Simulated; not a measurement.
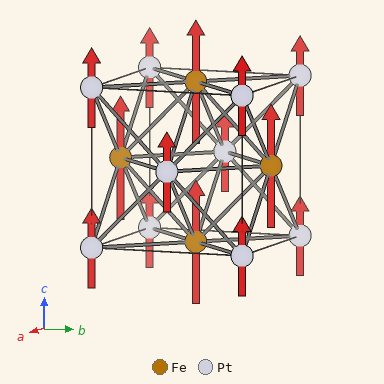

Crystal structure, ball-and-stick style, seen slightly off an axis. The wireframe shows the simulation cell. Arrows are the site magnetic moments above 0.25 μB; longer means larger, and red and blue are up and down (without spin-orbit coupling the axis itself is arbitrary).

This is the state reached for FePt. Calculation details: unnamed code, DFT PBEsol, scalar-relativistic, plane waves, PAW; E_cut = 420 eV, a 10×10×10 sampling of the Brillouin zone, Gaussian smearing of 0.15 eV, collinear spins.

### What do the arrows say about the order?

Ferromagnetic (within this cell). Site moments: 2 Fe +2.9 μB and 2 Pt +0.4 μB. The net spin moment of the whole cell is 6.5 μB.

The model was built from a structure as deposited in the Crystallography Open Database. Earlier steps of the study, as a rule a relaxation of our own, may have changed the cell and positions, so they can lie some per cent off the listed ones. The program was used for an electronic-structure calculation on it.

Time and hardware: a run of the PBEsol single point behind this (4 atoms in its input) needed 43 s on one thread of Intel Xeon Platinum 8375C (Ice Lake), with a peak memory of 0.76 GiB. The host was shared with other jobs. The program was a development build.
